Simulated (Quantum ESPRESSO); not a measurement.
**BN (F-43m): what a setting does to the phonons**

Which settings are enough for the phonons of BN (F-43m)?

Method: DFT LDA, scalar-relativistic, plane waves, PseudoDojo norm-conserving pseudopotentials, in Quantum ESPRESSO 7.5.

### Step 1. Set-up

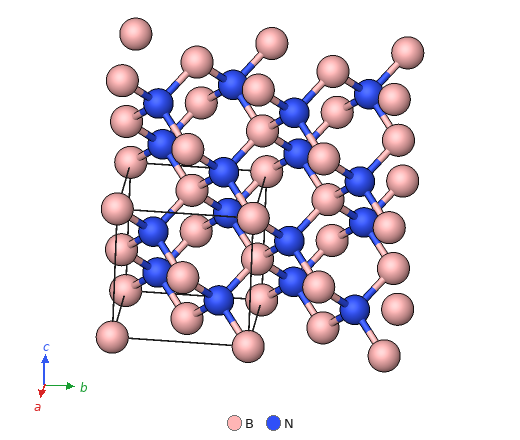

The cell as given, slightly off an axis (boron pink, nitrogen blue). 1×2×2 cells are drawn. This picture shows the conventional cell, with its axes. Bonds to atoms that aren't drawn are left out. Some periodic images of atoms are drawn too.

### Step 2. A first look

Before anything dear is run, a loose run with smearing shows whether this is a metal and how far the cell is from rest.

The input, probe.in:

```
&CONTROL
  calculation = 'scf'
  prefix      = 'x'
  outdir      = './tmp'
  pseudo_dir  = './pseudo'
  tprnfor     = .true.
  tstress     = .true.
  verbosity   = 'high'
/
&SYSTEM
  ibrav       = 0
  nat         = 2
  ntyp        = 2
  ecutwfc     = 92.0
  occupations = 'smearing'
  smearing    = 'gaussian'
  degauss     = 0.01
/
&ELECTRONS
  conv_thr         = 1.0d-07
  mixing_beta      = 0.7
  electron_maxstep = 100
/
ATOMIC_SPECIES
 B      10.8100  B.upf
 N      14.0070  N.upf
CELL_PARAMETERS angstrom
    -1.813001000    0.000000000    1.813001000
     0.000000000    1.813001000    1.813001000
    -1.813001000    1.813001000    0.000000000
ATOMIC_POSITIONS crystal
 B      0.000000000   0.000000000   0.000000000
 N      0.750000000   0.750000000   0.750000000
K_POINTS automatic
 8 8 8 0 0 0
```

Started as:

```bash
$ OMP_NUM_THREADS=1 mpirun -n 4 pw.x -nk 4 -in probe.in > probe.out
```

The log of the run:

```text
[banners, grids, parts of the stress and lines that vanish by symmetry left out]
Program PWSCF v.7.5
     Message from routine setup:
     using ibrav=0 with symmetry is DISCOURAGED, use correct ibrav instead
[...]
kinetic-energy cutoff     =      92.0000  Ry
     charge density cutoff     =     368.0000  Ry
     scf convergence threshold =      1.0E-07
[...]
Exchange-correlation= SLA  PW   NOGX NOGC
                           (   1   4   0   0   0   0   0)
[...]
24 Sym. Ops. (no inversion) found
[...]
(     0          1          0      )
                  (     0          0          1      )
[...]
(  0.0000000  1.0000000  0.0000000 )
                  ( -0.0000000 -0.0000000  1.0000000 )
[...]
(     1          0         -1      )
                  (     0          0         -1      )
[...]
(  0.0000000  1.0000000  0.0000000 )
[...]
(    -1          0          1      )
                  (    -1          0          0      )
[...]
( -0.0000000 -0.0000000  1.0000000 )
                  (  0.0000000 -1.0000000 -0.0000000 )
[...]
number of k points=    29  Gaussian smearing, width (Ry)=  0.0100
[...]
End of self-consistent calculation
[...]
the Fermi energy is    14.5872 ev
!    total energy              =     -26.85054807 Ry
[...]
convergence has been achieved in   6 iterations
[...]
atom    1 type  1   force =     0.00000000    0.00000000    0.00000000
     atom    2 type  2   force =     0.00000000    0.00000000    0.00000000
[...]
Total force =     0.000000     Total SCF correction =     0.000000
[...]
total   stress  (Ry/bohr**3)                   (kbar)     P=     -139.06
[...]
XML data file, charge density, pseudopotentials, collected wavefunctions

   JOB DONE.
```

The job ended after 1.6 s (4 MPI ranks of Arm Neoverse V1, shared host; 6.1 s of CPU time).

Numbers from this step:

```
volume per atom   : 5.959 Å³
pressure          : -13.91 GPa
gap on the k-mesh : 4.406 eV
```

A gap of 4.4 eV opens on this mesh, so the crystal is taken as an insulator; the start stands at -14 GPa.

### Step 3. Relaxing the cell and atoms

The relaxation runs at a cutoff a fifth above that of the response, since stress converges more slowly with the basis than frequencies do. Forces and stress are brought to rest with tight thresholds.

The input, relax.in:

```
&CONTROL
  calculation   = 'vc-relax'
  prefix        = 'x'
  outdir        = './tmp'
  pseudo_dir    = './pseudo'
  tprnfor       = .true.
  tstress       = .true.
  forc_conv_thr = 2.0d-05
  etot_conv_thr = 1.0d-07
  nstep         = 40
/
&SYSTEM
  ibrav       = 0
  nat         = 2
  ntyp        = 2
  ecutwfc     = 110
  occupations = 'fixed'
  nbnd        = 6
/
&ELECTRONS
  conv_thr         = 1.0d-11
  mixing_beta      = 0.7
  electron_maxstep = 100
/
&IONS
/
&CELL
  press_conv_thr = 0.2
/
ATOMIC_SPECIES
 B      10.8100  B.upf
 N      14.0070  N.upf
CELL_PARAMETERS angstrom
    -1.813001000    0.000000000    1.813001000
     0.000000000    1.813001000    1.813001000
    -1.813001000    1.813001000    0.000000000
ATOMIC_POSITIONS crystal
 B      0.000000000   0.000000000   0.000000000
 N      0.750000000   0.750000000   0.750000000
K_POINTS automatic
 10 10 10 0 0 0
```

Started as:

```bash
$ OMP_NUM_THREADS=1 mpirun -n 4 pw.x -nk 4 -in relax.in > relax.out
```

The log of the run:

```text
[banners, grids, parts of the stress and lines that vanish by symmetry left out]
[banner, memory and clock lines left out]
Program PWSCF v.7.5

[...]
kinetic-energy cutoff     =     110.0000  Ry
     charge density cutoff     =     440.0000  Ry
     scf convergence threshold =      1.0E-11
[...]
energy convergence thresh.=      1.0E-07
     force convergence thresh. =      2.0E-05
     press convergence thresh. =      2.0E-01
     Exchange-correlation= SLA  PW   NOGX NOGC
                           (   1   4   0   0   0   0   0)
[...]
24 Sym. Ops. (no inversion) found
[...]
number of k points=    47
[...]
c_bands:  1 eigenvalues not converged
[...]
End of self-consistent calculation
[...]
highest occupied, lowest unoccupied level (ev):    10.7637   15.1703
!    total energy              =     -26.85058789 Ry
[...]
convergence has been achieved in  14 iterations
[...]
atom    1 type  1   force =    -0.00000000   -0.00000000    0.00000000
     atom    2 type  2   force =    -0.00000000   -0.00000000    0.00000000
     Total force =     0.000000     Total SCF correction =     0.000000
[...]
total   stress  (Ry/bohr**3)                   (kbar)     P=     -138.85
[...]
number of bfgs steps    =   0
[...]
CELL_PARAMETERS (angstrom)
[...]
ATOMIC_POSITIONS (crystal)
B                0.0000000000        0.0000000000       -0.0000000000
N                0.7500000000        0.7500000000        0.7500000000
[...]
New effective cutoffs (rho, wfc):  461.26  115.36
[...]
End of self-consistent calculation
[...]
highest occupied, lowest unoccupied level (ev):    11.9333   16.4367
!    total energy              =     -26.85072627 Ry
[...]
convergence has been achieved in   9 iterations
[...]
atom    1 type  1   force =     0.00000000    0.00000000   -0.00000000
     atom    2 type  2   force =    -0.00000000   -0.00000000    0.00000000
     Total force =     0.000000     Total SCF correction =     0.000000
[...]
total   stress  (Ry/bohr**3)                   (kbar)     P=      147.34
[...]
number of bfgs steps    =   1
[...]
CELL_PARAMETERS (angstrom)
[...]
ATOMIC_POSITIONS (crystal)
B               -0.0000000000        0.0000000000       -0.0000000000
N                0.7500000000        0.7500000000        0.7500000000
[...]
ATOMIC_POSITIONS (crystal)
[...]
New effective cutoffs (rho, wfc):  450.74  112.73
[...]
End of self-consistent calculation
[...]
highest occupied, lowest unoccupied level (ev):    11.3591   15.8161
!    total energy              =     -26.85200999 Ry
[...]
convergence has been achieved in   6 iterations
[...]
atom    1 type  1   force =    -0.00000000    0.00000000   -0.00000000
     atom    2 type  2   force =    -0.00000000    0.00000000    0.00000000
     Total force =     0.000000     Total SCF correction =     0.000000
[...]
total   stress  (Ry/bohr**3)                   (kbar)     P=       -0.30
[...]
number of bfgs steps    =   3
[...]
small trust_radius: resetting bfgs history
[...]
CELL_PARAMETERS (angstrom)
[...]
ATOMIC_POSITIONS (crystal)
[...]
New effective cutoffs (rho, wfc):  450.78  112.74
[...]
End of self-consistent calculation
[...]
highest occupied, lowest unoccupied level (ev):    11.3616   15.8188
!    total energy              =     -26.85200999 Ry
[...]
convergence has been achieved in   6 iterations
[...]
atom    1 type  1   force =     0.00000000   -0.00000000    0.00000000
     atom    2 type  2   force =    -0.00000000    0.00000000   -0.00000000
     Total force =     0.000000     Total SCF correction =     0.000000
[...]
total   stress  (Ry/bohr**3)                   (kbar)     P=        0.31
[...]
number of bfgs steps    =   4
[...]
resetting bfgs history
     Message from routine bfgs:
[...]
CELL_PARAMETERS (angstrom)
[...]
ATOMIC_POSITIONS (crystal)
[...]
New effective cutoffs (rho, wfc):  450.78  112.74
[...]
End of self-consistent calculation
[...]
highest occupied, lowest unoccupied level (ev):    11.3616   15.8188
!    total energy              =     -26.85200999 Ry
[...]
convergence has been achieved in   1 iterations
[...]
atom    1 type  1   force =     0.00000000    0.00000000    0.00000000
     atom    2 type  2   force =    -0.00000000   -0.00000000    0.00000000
     Total force =     0.000000     Total SCF correction =     0.000000
[...]
total   stress  (Ry/bohr**3)                   (kbar)     P=        0.31
[...]
Message from routine bfgs:
[...]
bfgs failed after   6 scf cycles and   4 bfgs steps, convergence not achieved
[...]
End of BFGS Geometry Optimization
     Final enthalpy           =     -26.8520099898 Ry
     File ./tmp/x.bfgs deleted, as requested
[...]
CELL_PARAMETERS (angstrom)
[...]
ATOMIC_POSITIONS (crystal)
B               -0.0000000000        0.0000000000        0.0000000000
N                0.7500000000        0.7500000000        0.7500000000
[...]
XML data file, charge density, pseudopotentials, collected wavefunctions
```

Elapsed: 13 s, on 4 MPI ranks.

The run stopped without converging: the BFGS search stopped short of its thresholds.

Forces and stress had fallen to the noise beside the minimum, so the last cell was taken on.

Over 6 steps the volume went from 5.959 to 5.742 Å³ an atom and the energy fell by 9.67 meV an atom.

### Step 4. Ground state

Perturbation theory inherits every error of the wavefunctions, so the threshold is set near the limit of the arithmetic. With a gap, occupations are fixed, which also allows the response to an electric field.

The input, scf.in:

```
&CONTROL
  calculation = 'scf'
  prefix      = 'x'
  outdir      = './tmp'
  pseudo_dir  = './pseudo'
  tprnfor     = .true.
  tstress     = .true.
/
&SYSTEM
  ibrav       = 0
  nat         = 2
  ntyp        = 2
  ecutwfc     = 92.0
  occupations = 'fixed'
  nbnd        = 6
/
&ELECTRONS
  conv_thr         = 1.0d-12
  mixing_beta      = 0.7
  electron_maxstep = 100
/
ATOMIC_SPECIES
 B      10.8100  B.upf
 N      14.0070  N.upf
CELL_PARAMETERS angstrom
    -1.790680992    0.000000000    1.790680992
     0.000000000    1.790680992    1.790680992
    -1.790680992    1.790680992    0.000000000
ATOMIC_POSITIONS crystal
 B      0.000000000   0.000000000   0.000000000
 N      0.750000000   0.750000000   0.750000000
K_POINTS automatic
 12 12 12 0 0 0
```

Started as:

```bash
$ OMP_NUM_THREADS=1 mpirun -n 4 pw.x -nk 4 -in scf.in > scf.out
```

The log of the run:

```text
[banners, grids, parts of the stress and lines that vanish by symmetry left out]
[banner, memory and clock lines left out]
Program PWSCF v.7.5

[...]
kinetic-energy cutoff     =      92.0000  Ry
     charge density cutoff     =     368.0000  Ry
     scf convergence threshold =      1.0E-12
[...]
Exchange-correlation= SLA  PW   NOGX NOGC
                           (   1   4   0   0   0   0   0)
[...]
24 Sym. Ops. (no inversion) found
[...]
number of k points=    72
[...]
c_bands:  1 eigenvalues not converged
[...]
c_bands:  1 eigenvalues not converged
[...]
End of self-consistent calculation
[...]
highest occupied, lowest unoccupied level (ev):    11.3616   15.8188
!    total energy              =     -26.85198683 Ry
[...]
convergence has been achieved in  14 iterations
[...]
atom    1 type  1   force =     0.00000000    0.00000000    0.00000000
     atom    2 type  2   force =     0.00000000   -0.00000000   -0.00000000
     Total force =     0.000000     Total SCF correction =     0.000000
[...]
total   stress  (Ry/bohr**3)                   (kbar)     P=        0.28
[...]
XML data file, charge density, pseudopotentials, collected wavefunctions
```

Wall time 3.9 s (4 MPI ranks); 15 s of CPU time.

Read from the output:

* volume per atom: 5.742 Å³
* pressure: 0.02800 GPa
* gap on the k-mesh: 4.457 eV

The cell stands at 0.028 GPa, close enough for phonons.

(Part 1 of 4 ends here.)

[Host names and launcher messages were left out of these logs when they were recorded.]

[Logs are printed without paths, hosts, clocks, repeated set-up lines and the standing remarks that a program may print on its own settings, such as how far it seeks lower states.]

[Hosts, paths, dates, database ids (printed as entryN), source tags and the programs' standing remarks are cut or masked in the printed files.]
